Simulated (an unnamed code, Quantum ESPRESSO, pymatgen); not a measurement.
## FeSb2: is the PBEsol cell converged?

The experiment: a structure determination of FeSb2 (doi:10.3891/acta.chem.scand.23-3043, 1969; from the Crystallography Open Database) gives coordinates of symmetry Pnnm and, in the standard setting, a = 5.8328 Å, b = 6.5376 Å, c = 3.1973 Å; the temperature isn't stated. Of 2 other database entries left by a screen for date, conditions and known doubts (one for each paper, copies merged, outliers from papers on other subjects dropped), 1 agrees within 0.3 % on the edges; their volumes differ by -0.5 to +3.0 %. The paper may order the axes otherwise. The database also has entries of this formula in Pnn2, which weren't examined. The runs start from another database entry of the same phase, one of these (a = 5.8230 Å, b = 6.5230 Å, c = 3.1940 Å). The calculations give a static lattice, without the thermal and zero-point expansion that the measured cell holds, so a cell somewhat smaller than measured can be the better one. Before PBEsol is judged against this, how far do numerical settings move its result?

Method: plane-wave DFT, scalar-relativistic, without spin-orbit coupling; levels PBEsol, program as each step says, in the unnamed code.

## 1. The structure

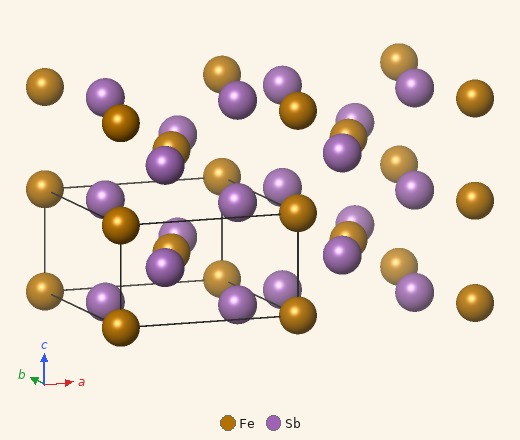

Start, viewed from a free direction; iron orange, antimony purple. 2×1×2 cells are drawn. Some periodic images of atoms are drawn too.

As a file:

```cif
data_structure
_symmetry_space_group_name_H-M 'Pnnm'
_symmetry_Int_Tables_number 58
_cell_length_a 5.8230
_cell_length_b 6.5230
_cell_length_c 3.1940
_cell_angle_alpha 90.000
_cell_angle_beta 90.000
_cell_angle_gamma 90.000
_cell_volume 121.32
loop_
_atom_site_label
_atom_site_type_symbol
_atom_site_symmetry_multiplicity
_atom_site_Wyckoff_symbol
_atom_site_fract_x
_atom_site_fract_y
_atom_site_fract_z
_atom_site_occupancy
Fe1 Fe 2 a 0.00000 0.00000 0.00000 1
Sb1 Sb 4 g 0.18820 0.64370 0.00000 1
```

## 2. PBEsol, the base run

PBEsol is the base level; it sets the cell against which the other runs are read. The cutoff is 420 eV.

The input, input.yaml:

```yaml
crystal:
  lattice:
    - [5.823, 0.0, 0.0]
    - [0.0, 6.523, 0.0]
    - [0.0, 0.0, 3.194]
  atoms:
    - { symbol: Fe, position: [0.0, 0.0, 0.0], spin: 3.0 }
    - { symbol: Fe, position: [0.5, 0.5, 0.5], spin: 3.0 }
    - { symbol: Sb, position: [0.1882, 0.6437, 0.0] }
    - { symbol: Sb, position: [0.8118, 0.3563, 0.0] }
    - { symbol: Sb, position: [0.6882, 0.8563, 0.5] }
    - { symbol: Sb, position: [0.3118, 0.1437, 0.5] }
magnetization:
  spin_polarized: true
kpoints:
  mp_grid: { grid: [6, 5, 10] }
scf:
  occupations: { method: fermi_dirac, width: 0.05 }
hamiltonian:
  xc: pbesol
  pseudopotentials: { kind: paw, paw: { folder: soft_1 }, xc_functional: pbe }
relax:
  f_tol: 0.01
  max_steps: 60
  cell: { stress_tol: 0.02 }
output:
  forces: true
  stress: true
  write_density: true
  write_potential: true
  elf: true
  volumetric_format: npy
```

On the command line:

```
dft run input.yaml --threads 4 --pin off --max-ram 10240MiB --backend cpu --events-out ev --progress --plain --runs-dir out
```

Numbers of over 12 decimals in the logs are rounded to 6 here.

Log:

```text
Engine: dft, aarch64-unknown-linux-gnu
Pseudopotentials: kind: paw
Pseudopotential: Fe, paw, valence charge 16, recommended cutoff 420 eV (normal), soft_1/Fe.paw
Pseudopotential: Sb, paw, valence charge 15, recommended cutoff 420 eV (normal), soft_1/Sb.paw
Functional definition: PBEsol
  exchange = pbesol_x
  correlation = pbesol_c
Crystal: 6 atoms, lattice volume = 121.319 Å³
Basis set: ecut = 420 eV, 2381 PW (Γ), exchange–correlation on 80×90×48 points (8 copies of the dense FFT grid, shifted against one another)
Bands: 59, of which v1, the nominal top of the filled ones, is band 46 counted from 1 (45 counted from 0)
Symmetry: 8 space group operations
Space group: Pnnm (ITA 58), of the structure as read, at distance tolerance 5.0e-5 Å
Magnetic group: BNS 58.393 (UNI 491), of the structure as read, at distance tolerance 5.0e-5 Å
k-points: 72 of 300
Non-local potential: Fe, projectors of the file, l = 0: 3, l = 1: 2, l = 2: 3, l = 3: 1
Non-local potential: Sb, projectors of the file, l = 0: 2, l = 1: 2, l = 2: 2, l = 3: 1
PAW form: soft (Blöchl's): semilocal exchange-correlation on the pseudo side does not see the compensation charge
PAW frozen core: Fe, regenerated for the run's functional, and the local potential with it (the file was generated under x = pbe(κ = 0.804, μ = 0.219515), c = pbe(β = 0.066725))
PAW frozen core: Sb, regenerated for the run's functional, and the local potential with it (the file was generated under x = pbe(κ = 0.804, μ = 0.219515), c = pbe(β = 0.066725))
PAW one-centre angular grid: Fe, 590 points (default); XC on 64 Gauss nodes
PAW one-centre angular grid: Sb, 590 points (default); XC on 64 Gauss nodes
Initial density: superposition of atomic densities (chi_scale 0.1, normalization cell)
Starting moments: Σ|m| = 6 μB on 2 of 6 sites
Initial wavefunctions: pseudopotential atomic-orbital guess
Functional: x = pbesol(κ = 0.804, μ = 0.123457), c = pbesol(β = 0.046)
iter 1 solved again at ethr=1.86e-3 eV; its pass at ethr=3.10e-3 eV (dr2=1.71e0 eV) is discarded
SCF iter   1: F=—  HF=-34527.809027 eV  |F-HF|=—  |Δ(HF+E_count)|=         —  Δρ=2.54e-2 (↑2.54e-2 ↓2.39e-2)  dr2=1.73e0  dr2_m=4.00e-1  M=4.018 μB ∫|m|=5.622 μB  β_m=0.30  ethr=1.86e-3  ⟨swp⟩=1.6  Hψ=43303  notcnv=0
Mixer restart at iter 1: flushing history
preconditioner: auto → Kerker (q_TF=auto, 2.605 Å⁻¹)  [metal: Δε(μ)=0.008 eV  Ē_g=20.785 eV  σ=0.050 eV  W_gap=0.04  n_scr=38 (ndim 8)  ℏωp=29.4 eV  f_vac=0.000  D(μ)=4.28/eV (n_scr^D=38)]
spin=Collinear: Kerker preconditioning applied to the charge; magnetization (m = ρ↑ − ρ↓) channel mixes plain (no charge-response kernel on spin).
SCF iter   2: F=—  HF=-34528.430744 eV  |F-HF|=—  |Δ(HF+E_count)|=   6.22e-1  Δρ=2.66e-2 (↑1.79e-2 ↓2.66e-2)  dr2=1.86e0  dr2_m=3.85e-1  M=3.749 μB ∫|m|=5.387 μB  β_m=0.65  ethr=1.86e-3  ⟨swp⟩=1.5  Hψ=8933  notcnv=0
SCF iter   3: F=—  HF=-34529.864095 eV  |F-HF|=—  |Δ(HF+E_count)|=    1.43e0  Δρ=2.81e-2 (↑1.49e-2 ↓2.81e-2)  dr2=1.68e0  dr2_m=4.22e-1  M=3.242 μB ∫|m|=4.938 μB  β_m=0.33  ethr=1.86e-3  ⟨swp⟩=2.7  Hψ=11300  notcnv=0
SCF iter   4: F=—  HF=-34530.431927 eV  |F-HF|=—  |Δ(HF+E_count)|=   5.68e-1  Δρ=1.68e-2 (↑1.67e-2 ↓1.68e-2)  dr2=5.04e-1  dr2_m=2.64e-1  M=2.749 μB ∫|m|=4.390 μB  β_m=0.28  ethr=1.82e-3  ⟨swp⟩=2.4  Hψ=11390  notcnv=0  defer=661
SCF iter   5: F=—  HF=-34530.669071 eV  |F-HF|=—  |Δ(HF+E_count)|=   2.37e-1  Δρ=1.85e-2 (↑1.85e-2 ↓5.75e-3)  dr2=2.76e-1  dr2_m=1.19e-1  M=2.350 μB ∫|m|=3.838 μB  β_m=0.88  ethr=5.48e-4  ⟨swp⟩=2.7  Hψ=12278  notcnv=0  defer=659
SCF iter   6: F=—  HF=-34530.780855 eV  |F-HF|=—  |Δ(HF+E_count)|=         —  Δρ=6.65e-3 (↑6.65e-3 ↓4.22e-3)  dr2=3.28e-2  dr2_m=2.91e-2  M=1.660 μB ∫|m|=2.545 μB  β_m=0.88  ethr=3.00e-4  ⟨swp⟩=2.9  Hψ=13736  notcnv=0  defer=679
Mixer restart at iter 6: flushing history
SCF iter   7: F=—  HF=-34530.789909 eV  |F-HF|=—  |Δ(HF+E_count)|=   9.05e-3  Δρ=8.71e-3 (↑3.88e-3 ↓8.71e-3)  dr2=1.38e-1  dr2_m=8.22e-3  M=1.622 μB ∫|m|=2.426 μB  β_m=0.87  ethr=3.56e-5  ⟨swp⟩=2.1  Hψ=16482  notcnv=0  defer=675
SCF iter   8: F=—  HF=-34530.808496 eV  |F-HF|=—  |Δ(HF+E_count)|=   1.86e-2  Δρ=9.15e-3 (↑9.15e-3 ↓2.10e-3)  dr2=6.03e-2  dr2_m=2.92e-2  M=1.500 μB ∫|m|=2.267 μB  β_m=0.20  ethr=3.56e-5  ⟨swp⟩=2.8  Hψ=17645  notcnv=0  defer=677
SCF iter   9: F=—  HF=-34530.788241 eV  |F-HF|=—  |Δ(HF+E_count)|=   2.03e-2  Δρ=4.14e-3 (↑4.14e-3 ↓3.08e-3)  dr2=1.61e-3  dr2_m=1.38e-2  M=1.493 μB ∫|m|=2.242 μB  β_m=0.65  ethr=3.56e-5  ⟨swp⟩=2.0  Hψ=16323  notcnv=0  defer=683
SCF iter  10: F=—  HF=-34530.788937 eV  |F-HF|=—  |Δ(HF+E_count)|=   6.96e-4  Δρ=4.16e-3 (↑4.16e-3 ↓2.14e-3)  dr2=5.33e-3  dr2_m=1.06e-2  M=1.292 μB ∫|m|=1.973 μB  β_m=0.45  ethr=1.75e-6  ⟨swp⟩=2.2  Hψ=16274  notcnv=0  defer=683
SCF iter  11: F=-34530.781849 eV  HF=-34530.796381 eV  |F-HF|=1.45e-2  |Δ(HF+E_count)|=   7.44e-3  Δρ=7.48e-3 (↑7.48e-3 ↓4.14e-3)  dr2=1.40e-2  dr2_m=3.63e-2  M=0.939 μB ∫|m|=1.521 μB  β_m=0.31  ethr=1.75e-6  ⟨swp⟩=2.2  Hψ=15853  notcnv=0  defer=684
[...]
SCF 1 converged in 28 iterations: F = -34530.818276 eV  dr2 = 1.27e-9
  greatest PAW one-centre occupation: 1.000 electrons in one spin orbital (limit 2), on the Fe atom at site 1 (counted from 0), in its partial waves of l = 1
relax step   1: F+E_penalty+E_count = -34530.81827639 eV  Δ(F+E_penalty+E_count) = +0.000e0 eV  max|allowed force component| = 2.696e-1 eV/Å  Δτ_max = 0.0000 Å  P = -4.903 GPa  Ω = 121.319 Å³  (28 SCF iters, dr2 threshold 1.00e-7 eV, accepted)
[...]
relax step   2: F+E_penalty+E_count = -34530.85232489 eV  Δ(F+E_penalty+E_count) = -3.405e-2 eV  max|allowed force component| = 2.261e-1 eV/Å  Δτ_max = 0.0453 Å  P = +3.788 GPa  Ω = 112.159 Å³  energy of the carried Pulay correction = +2.624e-3 eV  (11 SCF iters, dr2 threshold 6.00e-7 eV, accepted)
[...]
relax step   3: F+E_penalty+E_count = -34530.92545435 eV  Δ(F+E_penalty+E_count) = -7.313e-2 eV  max|allowed force component| = 2.240e-2 eV/Å  Δτ_max = 0.0281 Å  P = -0.310 GPa  Ω = 116.110 Å³  energy of the carried Pulay correction = +1.467e-3 eV  (10 SCF iters, dr2 threshold 6.00e-7 eV, accepted)
[...]
relax step   4: F+E_penalty+E_count = -34530.92781215 eV  Δ(F+E_penalty+E_count) = -2.358e-3 eV  max|allowed force component| = 1.011e-2 eV/Å  Δτ_max = 0.0057 Å  P = -0.082 GPa  Ω = 115.845 Å³  energy of the carried Pulay correction = +1.544e-3 eV  (8 SCF iters, dr2 threshold 6.00e-7 eV, accepted)
[...]
relax step   5: F+E_penalty+E_count = -34530.92788579 eV  Δ(F+E_penalty+E_count) = -7.364e-5 eV  max|allowed force component| = 2.967e-3 eV/Å  Δτ_max = 0.0006 Å  P = +0.000 GPa  Ω = 115.764 Å³  energy of the carried Pulay correction = +1.567e-3 eV  (9 SCF iters, dr2 threshold 3.67e-8 eV, accepted)
[...]
relax step   6: F+E_penalty+E_count = -34530.92788857 eV  Δ(F+E_penalty+E_count) = -2.779e-6 eV  max|allowed force component| = 1.346e-3 eV/Å  Δτ_max = 0.0002 Å  P = +0.000 GPa  Ω = 115.764 Å³  energy of the carried Pulay correction = +1.567e-3 eV  (8 SCF iters, dr2 threshold 1.10e-9 eV, accepted)
[...]
relax step   7: F+E_penalty+E_count = -34530.92618679 eV  Δ(F+E_penalty+E_count) = +1.702e-3 eV  max|allowed force component| = 1.332e-3 eV/Å  Δτ_max = 0.0000 Å  P = +0.007 GPa  Ω = 115.764 Å³  stress off target by 1.28e-2 GPa  SCF on the basis re-selected at this cell (its energy is not comparable with the rows above)  (12 SCF iters)
basis re-selected at this cell: Δ(F+E_penalty+E_count) = +1.702e-3 eV, ΔP = +0.006 GPa vs the last step (what re-selecting the basis moved, of the pressure what is left beyond the Pulay correction that the steps carried, after the strain that the cell walked since its last selection, with what the two solves' SCF thresholds leave and, on support functions, any second-order correction that the steps lacked; it is no m [...]
SCF converged after 12 iterations
Magnetization: 0.0000 μB (46.0000 up, 46.0000 down)
Absolute magnetization: 0.0000 μB (∫|ρ↑−ρ↓|, with the PAW one-centre terms)
Spin contamination: 0.0000 ħ² per cell (⟨S²⟩ above its minimum at these occupations)
Per-site moments (μB) at R_I (Å): [(2.835847692497393e-10, 1.042027), (2.8358469929702445e-10, 1.042027), (-2.2065825568793812e-11, 1.042027), (-2.206572770469471e-11, 1.042027), (-2.2065525115841626e-11, 1.042027), (-2.2065780300007986e-11, 1.042027)]
Free energy (F): -34530.926187 eV
Harris-Foulkes:  -34530.926187 eV  (|F-HF|=7.28e-12)
Internal energy: -34530.910571 eV  (E = F + TS)
E sigma→0 (E₀):  -34530.918379 eV
Entropy (-TS):   -0.015616 eV (-2.603 meV/atom)
Fermi energy:    14.433567 eV
--- Per-component energies (eV) ---
  E_band       = -925.152269
  E_kinetic    = 1331.302359
  E_local      = -10834.948269  (includes V_loc(G=0)·N_el)
  E_nonlocal   = 2153.761530
  E_hartree    = 4585.174680
  E_xc         = -617.193608
  E_vxc        = -653.257572  (∫ρ·V_xc dr)
  E_paw        = -20580.932528  (= ΣΔE_a)
  E_vpaw       = -2092.358480  (= ΣTr[D̂ρ^β])
  E_aug_tail   = -0.001414  (compensation charges beyond the density's cutoff)
  E_ewald      = -10569.759147
  E_core_change = 1.685824  (= ΣΔE_core)
  E_smearing   = -0.015616  (= −TS)
  E_closure    = 0.000000  (closes the sum)
  Σ components = -34530.926187   (vs F -34530.926187, Δ=0.00e0)
--- Forces (eV/Å), atoms counted from 1 ---
  atom   1  Fe    -0.00000000    -0.00000000    -0.00000000
  atom   2  Fe    -0.00000000    -0.00000000     0.00000000
  atom   3  Sb     0.00064132    -0.00133240    -0.00000000
  atom   4  Sb    -0.00064132     0.00133240     0.00000000
  atom   5  Sb     0.00064132     0.00133240    -0.00000000
  atom   6  Sb    -0.00064132    -0.00133240     0.00000000
  max |Σ_I F_I| component: 7.89e-31 eV/Å
--- Stress (GPa, compression-positive) ---
        0.000711       0.000000      -0.000000
        0.000000       0.012814      -0.000000
       -0.000000      -0.000000       0.006244
  P = ⅓ Tr σ = 0.0066 GPa (0.066 kbar)
--- Band table (eV; the first three rows and the last of 144) ---
  k-point 0 ↑: bands = [... 42 lower, 13.8029, 14.0777, 14.1087, 14.1959, 15.5579, 16.8536, 18.3246, 18.8027, ... 9 higher]
  k-point 1 ↑: bands = [... 42 lower, 13.7869, 13.9744, 14.0450, 14.1842, 15.4569, 15.8695, 18.1978, 18.2151, ... 9 higher]
  k-point 2 ↑: bands = [... 42 lower, 13.7123, 13.7173, 13.8629, 14.1087, 14.5762, 15.6287, 16.4079, 17.0111, ... 9 higher]
  k-point 71 ↓: bands = [... 42 lower, 13.5497, 13.5497, 14.4635, 14.4635, 14.7339, 14.7339, 16.4391, 16.4391, ... 9 higher]
--- Relaxed structure (6 steps of the walk, 6 accepted, 1 SCFs on fresh bases) ---
  F+E_penalty+E_count = -34530.92618679 eV   max|allowed force component| = 1.332e-3 eV/Å   (the final SCF, on the basis selected at the relaxed cell)
  cell:  # Å, volume = 115.7640 Å³
    - [5.772447, 0, 0]
    - [0, 6.429015, 0]
    - [0, 0, 3.119387]
  atoms:
    - { symbol: Fe, position: [1.1326744317282272e-19, 1.994546385072214e-19, 0] }
    - { symbol: Fe, position: [0.5, 0.5, 0.5] }
    - { symbol: Sb, position: [0.191007, 0.646477, 0] }
    - { symbol: Sb, position: [0.808993, 0.353523, 0] }
    - { symbol: Sb, position: [0.691007, 0.853523, 0.5] }
    - { symbol: Sb, position: [0.308993, 0.146477, 0.5] }
```

Wall time 2.9 min (4 threads of Arm Neoverse V1, shared host); peak memory 0.98 GiB.

The PAW files were generated with PBE; the program regenerates their frozen core and local potential for this functional.

The steps of the relaxation:

```
step  energy less that of the first step (eV)  largest force component (eV/Å)  pressure (GPa)  volume (Å³)
   1                                   0.0000                          0.2696           -4.90       121.32
   2                                  -0.0340                          0.2261            3.79       112.16
   3                                  -0.1072                          0.0224           -0.31       116.11
   4                                  -0.1095                          0.0101           -0.08       115.84
   5                                  -0.1096                          0.0030            0.00       115.76
   6                                  -0.1096                          0.0013            0.00       115.76
  7*                                  -0.1079                          0.0013            0.01       115.76
```

Relaxation steps marked * repeat the geometry before them on a plane-wave basis chosen anew for their cell, so energy and pressure can jump there.

The run keeps the 8 symmetry operations that it works with, so distortions that break them were not tested.

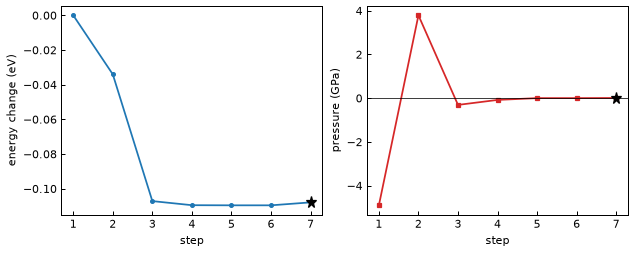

Energy and pressure along the relaxation. Stars mark steps on a basis chosen anew.

| conventional cell, symmetrised | before | after | change |
| --- | --- | --- | --- |
| a (Å) | 5.823 | 5.772 | -0.9 % |
| b (Å) | 6.523 | 6.429 | -1.4 % |
| c (Å) | 3.194 | 3.119 | -2.3 % |
| volume (Å³/atom) | 20.22 | 19.29 | -4.6 % |

The atoms that moved most (Å, as changes of fractional coordinates times the final cell):

```csv
atom,dx,dy,dz,length
Sb5,0.016,-0.018,0.000,0.024
Sb6,-0.016,0.018,0.000,0.024
Sb3,0.016,0.018,0.000,0.024
Sb4,-0.016,-0.018,0.000,0.024
```

The relaxed structure:

```
Fe Sb
1.0
     5.77245    0.00000    0.00000
     0.00000    6.42902    0.00000
     0.00000    0.00000    3.11939
Fe Sb
2 4
Direct
  0.00000 0.00000 0.00000
  0.50000 0.50000 0.50000
  0.19101 0.64648 0.00000
  0.80899 0.35352 0.00000
  0.69101 0.85352 0.50000
  0.30899 0.14648 0.50000
```

Conventional cell: a = 5.7725 Å (-1.03 %), b = 6.4290 Å (-1.66 %), c = 3.1194 Å (-2.44 %); volume 19.294 Å³ an atom; the starting moments died out.

PBEsol: volume error -5.1 %.

## 3. PBEsol, k-mesh 3×2×5

This run takes the base input with another k-mesh, to see whether the cell has converged in Brillouin-zone sampling.

Edit input.yaml of step 2 so:

```diff
@@ -15,3 +15,3 @@
 kpoints:
-  mp_grid: { grid: [6, 5, 10] }
+  mp_grid: { grid: [3, 2, 5] }
 scf:
@@ -28,5 +28 @@
   stress: true
-  write_density: true
-  write_potential: true
-  elf: true
-  volumetric_format: npy
```

Log:

```text
[...]
Crystal: 6 atoms, lattice volume = 121.319 Å³
Basis set: ecut = 420 eV, 2381 PW (Γ), exchange–correlation on 80×90×48 points (8 copies of the dense FFT grid, shifted against one another)
Bands: 59, of which v1, the nominal top of the filled ones, is band 46 counted from 1 (45 counted from 0)
Symmetry: 8 space group operations
[...]
- [5.749307, 0, 0]
    - [0, 6.442893, 0]
    - [0, 0, 3.129093]
  atoms:
    - { symbol: Fe, position: [1.4895444581631554e-19, -1.7729301200641903e-19, 0] }
    - { symbol: Fe, position: [0.5, 0.5, 0.5] }
    - { symbol: Sb, position: [0.191077, 0.646869, 0] }
    - { symbol: Sb, position: [0.808923, 0.353131, 0] }
    - { symbol: Sb, position: [0.691077, 0.853131, 0.5] }
    - { symbol: Sb, position: [0.308923, 0.146869, 0.5] }
[key lines of the parts left out:]
SCF converged after 9 iterations
Magnetization: -0.0000 μB (46.0000 up, 46.0000 down)
Free energy (F): -34530.866016 eV
Fermi energy:    14.387486 eV
P = ⅓ Tr σ = 0.0056 GPa (0.056 kbar)
```

Elapsed: 31 s, on 4 threads; peak memory 0.56 GiB; 1.9 min of CPU time.

Conventional cell: a = 5.7493 Å (-1.43 %), b = 6.4429 Å (-1.45 %), c = 3.1291 Å (-2.13 %); volume 19.318 Å³ an atom; the starting moments died out.

PBEsol, k-mesh 3×2×5: volume error -4.9 %, against -5.1 % for PBEsol; the edges move by 0.40 % at most.

## 4. PBEsol, k-mesh 4×4×8

This run takes the base input with another k-mesh, to see whether the cell has converged in Brillouin-zone sampling.

Edit input.yaml of step 3 so:

```diff
@@ -15,3 +15,3 @@
 kpoints:
-  mp_grid: { grid: [3, 2, 5] }
+  mp_grid: { grid: [4, 4, 8] }
 scf:
```

Log:

```text
[...]
Crystal: 6 atoms, lattice volume = 121.319 Å³
Basis set: ecut = 420 eV, 2381 PW (Γ), exchange–correlation on 80×90×48 points (8 copies of the dense FFT grid, shifted against one another)
Bands: 59, of which v1, the nominal top of the filled ones, is band 46 counted from 1 (45 counted from 0)
Symmetry: 8 space group operations
[...]
cell:  # Å, volume = 115.7403 Å³
    - [5.773734, 0, 0]
    - [0, 6.429127, 0]
    - [0, 0, 3.117998]
  atoms:
    - { symbol: Fe, position: [0, -1.77293012006419e-19, 0] }
    - { symbol: Fe, position: [0.5, 0.500000, 0.5] }
    - { symbol: Sb, position: [0.190968, 0.646404, 0] }
    - { symbol: Sb, position: [0.809032, 0.353596, 0] }
    - { symbol: Sb, position: [0.690968, 0.853596, 0.5] }
    - { symbol: Sb, position: [0.309032, 0.146404, 0.5] }
[key lines of the parts left out:]
SCF converged after 12 iterations
Magnetization: -0.0000 μB (46.0000 up, 46.0000 down)
Free energy (F): -34530.928970 eV
Fermi energy:    14.439291 eV
P = ⅓ Tr σ = 0.0062 GPa (0.062 kbar)
```

The job ended after 97 s (4 threads; peak memory 0.79 GiB).

Conventional cell: a = 5.7737 Å (-1.01 %), b = 6.4291 Å (-1.66 %), c = 3.1180 Å (-2.48 %); volume 19.290 Å³ an atom; the starting moments died out.

PBEsol, k-mesh 4×4×8: volume error -5.1 %, against -5.1 % for PBEsol; the edges move by 0.04 % at most.

(Continued in part 2 of 2.)

[Logs are printed without paths, hosts, clocks, repeated set-up lines and the standing remarks that a program may print on its own settings, such as how far it seeks lower states.]

[Hosts, paths, dates, database ids (printed as entryN), source tags and the programs' standing remarks are cut or masked in the printed files.]

[Quantum ESPRESSO's closing line is left out.]

[This study's Quantum ESPRESSO runs used version 7.5.]
